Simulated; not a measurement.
# CaO (Fm-3m): V_O-H, q = 0, part 2 of 2

How does the lattice of CaO (Fm-3m) respond to V_O-H at charge 0, and which states lie at the filling edge? The model is a cell of 54 host atoms with 1 O taken out and 1 H put in.

Plane-wave PAW DFT, r2SCAN; relaxation and single points of a defect supercell.

So far. Step 2 (Geometry, r2SCAN): Neighbours of the added atoms: H54: Ca44 2.48, Ca50 2.49, Ca28 2.49 Å.

**3. Single point**

Level of this step: plane-wave PAW DFT, r2SCAN; single point of a neutral defect supercell on the structure relaxed with r2SCAN; PAW set soft_1.

Defect states can disperse in a cell of this size, so the energy is taken again at a 2×2×2 shifted mesh, on the relaxed structure. This run also reports how far each state near the gap is spread, and the spin density at the nuclei.

The sampling is now a 2×2×2 shifted mesh.

Contents of q0_M1.point/input.yaml:

```yaml
crystal:
  checkpoint: "../q0_M1.relax.run"
  host: checkpoint
basis:
  ecutwfc: 500
  xc_grid: 2
hamiltonian:
  xc: r2scan
  pseudopotentials: { kind: paw, paw: { folder: soft_1 } }
kpoints:
  mp_grid: { grid: [2, 2, 2], shift: [0.5, 0.5, 0.5] }
magnetization:
  spin_polarized: true
  initial_magnetization: 1
  spin_locking: { lock_magnetization: hard }
scf:
  occupations: { method: fermi_dirac, width: 0.01 }
  max_iter: 100
output:
  forces: true
  eigenvalues: true
  charged_corrections:
    epsilon: 3.85
    static_epsilon: 16.67
    defect_position: [0.5, 0.5, 0.5]
  eigenstates: { localisation: true }
  populations: true
  efg: {}
checkpoint:
  read: "../q0_M1.relax.run"
  write: "../q0_M1.point.run"
  compress: false
  write_wavefunctions: false
  write_every: 100000
```

Command:

```bash
$ dft run input.yaml --threads 4 --pin off --max-ram 15073MiB --backend cpu --events-out ev --progress --plain --runs-dir out
```

Numbers of over 12 decimals in the logs are rounded to 6 here.

The program printed:

```text
[...]
crystal.checkpoint: the structure is that of <dir>, a `relax` run, at its step 7: its result, under r2scan at a charge of 0 e; 54 atoms read, 0 with a starting moment; crystal.structure_sha256 for this input is
[...]
Crystal: 54 atoms, lattice volume = 744.345 Å³
Basis set: ecut = 500 eV, 18883 PW (Γ), exchange–correlation on 150×150×150 points (8 copies of the dense FFT grid, shifted against one another)
Bands: 268, of which v1, the nominal top of the filled ones, is band 214 counted from 1 (213 counted from 0)
Symmetry: 1 space group operations
[...]
k-points: 4 of 8 (time reversal used)
[...]
Stability of the state it starts from, as read at its close in the collinear treatment: not read, because the mixer in use, unlike msr1, does not test its closes by its own steps (another_mixer); its run was given moments
Starting moments: Σ|m| = 1 μB on 54 of 54 sites; this step starts from the density that it was given
[...]
SCF iter  10: F=-64083.764056 eV  HF=-64083.764056 eV  |F-HF|=5.72e-9  |Δ(HF+E_count)|=   6.56e-9  Δρ=1.02e-6 (↑1.00e-6 ↓1.02e-6)  dr2=1.36e-8  dr2_τ=5.38e-10  dr2_m=9.17e-11  M=1.000 μB ∫|m|=1.129 μB  ethr=9.77e-12  ⟨swp⟩=3.0  Hψ=4210  notcnv=0
SCF 1 converged in 10 iterations: F = -64083.764056 eV  dr2 = 1.36e-8
[...]
this state was not tested for a lower state beside it, because the mixer in use, unlike msr1, does not test its closes by its own steps (another_mixer; see scf.mixing.algorithm and scf.lower_state_search)
SCF converged after 10 iterations
Magnetization: 1.0000 μB (214.0000 up, 213.0000 down)
Absolute magnetization: 1.1305 μB (∫|ρ↑−ρ↓|, with the PAW one-centre terms)
[...]
Per-site moments (μB) at R_I (Å): [(0.017494, 0.990315), (-0.000742052, 0.986329), (0.013949, 0.986556), [... 51 left out ...]
Free energy (F): -64083.764056 eV
[...]
Internal energy: -64083.761859 eV  (E = F + TS)
E sigma→0 (E₀):  -64083.762957 eV
Entropy (-TS):   -0.002197 eV (-0.041 meV/atom)
Fermi energy:    11.888680 (↑ 11.988061, ↓ 9.523363) eV
[...]
--- Forces (eV/Å), atoms counted from 1 ---
  atom   1  Ca     0.00316018    -0.00699914     0.00198020
  atom   2  O     -0.02902398    -0.01114203    -0.02424242
  [... 9 atoms left out ...]
  atom  12  O     -0.00763823    -0.00547290     0.01164845
  [... 3 atoms left out ...]
  atom  16  O     -0.01395489     0.00554072     0.00012055
  [... 11 atoms left out ...]
  atom  28  Ca     0.03850147     0.04646743    -0.06276905
  [... 2 atoms left out ...]
  atom  31  O      0.00256657     0.00742134    -0.01520526
  atom  32  Ca     0.02698374    -0.04107486     0.02645012
  [... 1 atom left out ...]
  atom  34  Ca     0.04199136    -0.03388980    -0.03726147
  [... 9 atoms left out ...]
  atom  44  Ca    -0.06880489     0.05018399     0.04076191
  [... 1 atom left out ...]
  atom  46  Ca    -0.04011064     0.04435906    -0.03849175
  [... 3 atoms left out ...]
  atom  50  Ca    -0.03938425    -0.03539991     0.05558154
  [... 3 atoms left out ...]
  atom  54  H      0.00582469    -0.00499846    -0.00358767
  max |Σ_I F_I| component: 5.02e-2 eV/Å
--- PAW observables at the nuclei: V_zz in 10²¹ V/m², potentials from the cell's mean, atoms counted from 1 ---
  [... 22 lines on atoms farther from the defect left out ...]
  atom  12  O  V_zz =    +0.527170   η = 0.4232   by run symmetry: allowed
            electrostatic potential = -624.662325 V   contact ρ = 2155.204274 e/Å³   contact ρ_s (e/Å³): all electrons -0.010433, valence -0.015083
  [... 6 lines on atoms farther from the defect left out ...]
  atom  16  O  V_zz =    +0.516703   η = 0.4297   by run symmetry: allowed
[...]
atom  28  Ca V_zz =    +2.717394   η = 0.0113   by run symmetry: allowed
[...]
atom  31  O  V_zz =    +0.518697   η = 0.4357   by run symmetry: allowed
[...]
atom  32  Ca V_zz =    +2.712853   η = 0.0113   by run symmetry: allowed
[...]
atom  34  Ca V_zz =    +2.735987   η = 0.0175   by run symmetry: allowed
[...]
atom  44  Ca V_zz =    +2.695050   η = 0.0132   by run symmetry: allowed
[...]
atom  46  Ca V_zz =    +2.702607   η = 0.0199   by run symmetry: allowed
[...]
atom  50  Ca V_zz =    +2.716559   η = 0.0201   by run symmetry: allowed
[...]
atom  54  H  V_zz =    -0.010505   η = 0.1503   by run symmetry: allowed
[...]
--- Band table (eV; the first three rows and the last of 8) ---
[...]
[... further k-points left out ...]
--- Löwdin populations: 54 sites ---
  site symbol       q [e]    m [muB]
     0     Ca      8.3315     0.0013
     1      O      7.3668    -0.0017
  [... 9 atoms left out ...]
    11      O      7.3652    -0.0018
  [... 3 atoms left out ...]
    15      O      7.3653    -0.0019
  [... 11 atoms left out ...]
    27     Ca      8.3440     0.0025
  [... 2 atoms left out ...]
    30      O      7.3653    -0.0019
    31     Ca      8.3440     0.0025
  [... 1 atom left out ...]
    33     Ca      8.3438     0.0025
  [... 9 atoms left out ...]
    43     Ca      8.3442     0.0025
  [... 1 atom left out ...]
    45     Ca      8.3440     0.0025
  [... 3 atoms left out ...]
    49     Ca      8.3440     0.0025
  [... 3 atoms left out ...]
    53      H      1.6596    -0.0013
  spilling = 0.020452 (of n_electrons = 427.000000)
```

Run time: 3.4 min. Hardware: 4 threads of Arm Neoverse V2, shared host; peak memory 5.2 GiB; 13 min of CPU time.

Under r2SCAN at a 2×2×2 shifted mesh the largest force component on this structure is 0.08 eV/Å.

States next to the filling edge at the first k-point, on the run's own zero (eigenstates.tsv). The participation number counts the atoms that a state is spread over, of 54; bands count from 0.

| spin | band | energy (eV) | occupation | participation | largest share on | share |
| --- | --- | --- | --- | --- | --- | --- |
| down | 207 | 6.982 | 1.00 | 21.0 | O8 | 0.10 |
| down | 208 | 6.983 | 1.00 | 21.0 | O4 | 0.08 |
| down | 209 | 7.006 | 1.00 | 19.6 | O4 | 0.08 |
| down | 210 | 7.122 | 1.00 | 25.6 | O35 | 0.06 |
| down | 211 | 7.243 | 1.00 | 24.0 | O8 | 0.06 |
| down | 212 | 7.243 | 1.00 | 24.0 | O8 | 0.06 |
| down | 213 | 12.028 | 0.00 | 43.6 | Ca1 | 0.04 |
| down | 214 | 12.058 | 0.00 | 46.0 | Ca38 | 0.03 |
| down | 215 | 12.059 | 0.00 | 46.0 | Ca1 | 0.03 |
| down | 216 | 12.501 | 0.00 | 40.2 | H54 | 0.05 |
| down | 217 | 12.512 | 0.00 | 45.0 | Ca38 | 0.03 |
| up | 208 | 6.983 | 1.00 | 21.0 | O4 | 0.08 |
| up | 209 | 7.006 | 1.00 | 19.6 | O4 | 0.08 |
| up | 210 | 7.121 | 1.00 | 25.6 | O35 | 0.06 |
| up | 211 | 7.244 | 1.00 | 24.1 | O8 | 0.06 |
| up | 212 | 7.244 | 1.00 | 24.1 | O8 | 0.06 |
| up | 213 | 11.969 | 0.87 | 43.1 | Ca1 | 0.04 |
| up | 214 | 12.014 | 0.07 | 46.0 | Ca38 | 0.03 |
| up | 215 | 12.015 | 0.06 | 46.0 | Ca1 | 0.03 |
| up | 216 | 12.443 | 0.00 | 39.5 | H54 | 0.05 |
| up | 217 | 12.470 | 0.00 | 45.1 | Ca38 | 0.03 |
| up | 218 | 12.471 | 0.00 | 45.1 | Ca42 | 0.03 |

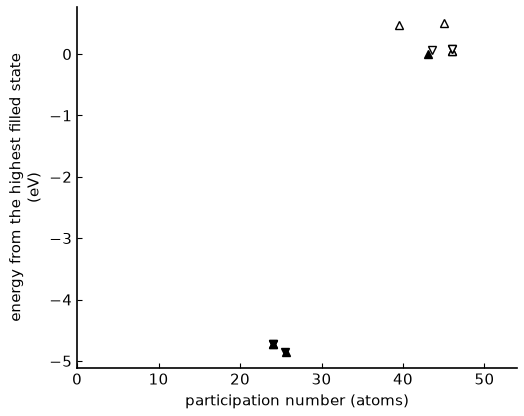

States next to the filling edge at the first k-point: energy against spread. Filled marks are occupied, open marks empty; triangles up and down are the spins.

Löwdin populations of the atoms near the centre, and their excess over far atoms of the same element, which can also hold differences between inequivalent host sites (the log counts sites from 0):

| atom | distance from the centre (Å) | electrons | excess |
| --- | --- | --- | --- |
| H54 | 0.02 | 1.660 | - |
| Ca32 | 2.47 | 8.344 | 0.009 |
| Ca34 | 2.49 | 8.344 | 0.009 |
| Ca28 | 2.49 | 8.344 | 0.009 |
| Ca50 | 2.49 | 8.344 | 0.009 |
| Ca44 | 2.49 | 8.344 | 0.009 |
| Ca46 | 2.51 | 8.344 | 0.009 |
| O16 | 3.35 | 7.365 | 0.000 |

The atoms' spheres hold 0.35 of the 1 μB, none over 0.02 μB.

Contact couplings A = (2/3) μ0 ge μB gN μN ρs / (2S h), for each element's most abundant magnetic isotope:

| atom | isotope | distance from the centre (Å) | contact spin density (e/Å³) | A (MHz) |
| --- | --- | --- | --- | --- |
| H54 | 1H | 0.02 | -0.00722 | -4.8 |
| Ca1 | 43Ca | 7.17 | -0.0383 | 1.7 |
| Ca42 | 43Ca | 5.35 | -0.0335 | 1.5 |
| Ca11 | 43Ca | 5.35 | -0.0333 | 1.5 |
| Ca38 | 43Ca | 5.36 | -0.0333 | 1.5 |
| Ca15 | 43Ca | 5.34 | -0.0332 | 1.5 |
| Ca30 | 43Ca | 5.34 | -0.0331 | 1.5 |
| Ca23 | 43Ca | 5.36 | -0.0330 | 1.5 |
| Ca7 | 43Ca | 5.36 | -0.0326 | 1.5 |
| Ca3 | 43Ca | 5.34 | -0.0326 | 1.5 |

From the caveats of place-levels on the r2SCAN run of this state at a 2×2×2 shifted mesh, each cut to its opening words:

- charge 0 (1 μB): a band-filling correction moves a carrier to the host's band edge, which changes its energy by -0.106 eV
- charge 0 (1 μB): its alignment with the host at atomic sites is doubtful: the cell is too small to show whether the defect's potential has decayed: take a larger one
- charge 0 (1 μB): its moments are held at its close (magnetization.spin_locking), by a field of 0.090 eV a Bohr magneton, and its energy and levels are of the state that this [...]
- charge 0 (1 μB): flagged: stability check not made

**4. What came out**

```json
{
 "charge": "0",
 "total moment": "1.00 μB, locked in the input",
 "energy gained in the first finished relaxation of this state as set up": "1.80 eV, from the start as set up",
 "largest displacement from the places given at the start": "0.69 Å",
 "atoms nearest to the centre": "H 0.02, Ca 2.47, Ca 2.49, Ca 2.49, Ca 2.49, Ca 2.49, Ca 2.51 Å",
 "states at the filling edge": "filled in part"
}
```

At charge 0 the cell relaxes by 1.80 eV from its start (a figure that depends in part on that start) in its first finished relaxation; after the last one (r2SCAN) atoms stand up to 0.69 Å from the places given at the start. place-levels (r2SCAN) holds charge 0 at 1 μB, and puts (+1/0) at 4.23 eV (with band filling) above the valence top, with a gap of 4.20 eV. The energy fell by 1.802 eV from the randomly displaced start; against the sites as typed, H54 ends farthest off, by 0.69 Å, once the mean shift is taken out. Under r2SCAN at a 2×2×2 shifted mesh, some levels at the filling edge are filled in part, under a smearing of 0.01 eV. Under r2SCAN at a 2×2×2 shifted mesh, the place-levels run that reads this state adds a band-filling term of -0.11 eV, which it does where it finds carriers beyond a band edge of the host. Under r2SCAN the spin or a carrier reads as spread out; as far as it is, those hyperfine couplings shrink as the cell grows and aren't those of a centre alone. Keep in mind: r2SCAN makes the gap too small and tends to spread out bound carriers.

[Logs are printed without paths, hosts, clocks, repeated set-up lines and the standing remarks that a program may print on its own settings, such as how far it seeks lower states.]

[Hosts, paths, dates, database ids (printed as entryN), source tags and the programs' standing remarks are cut or masked in the printed files.]

[A defect's name tells the site on which it was built; relaxed atoms can leave that site.]

[For some hosts the program warned that the k-mesh of the response run may be too coarse for force constants and the static dielectric constant; such warnings are not shown here.]
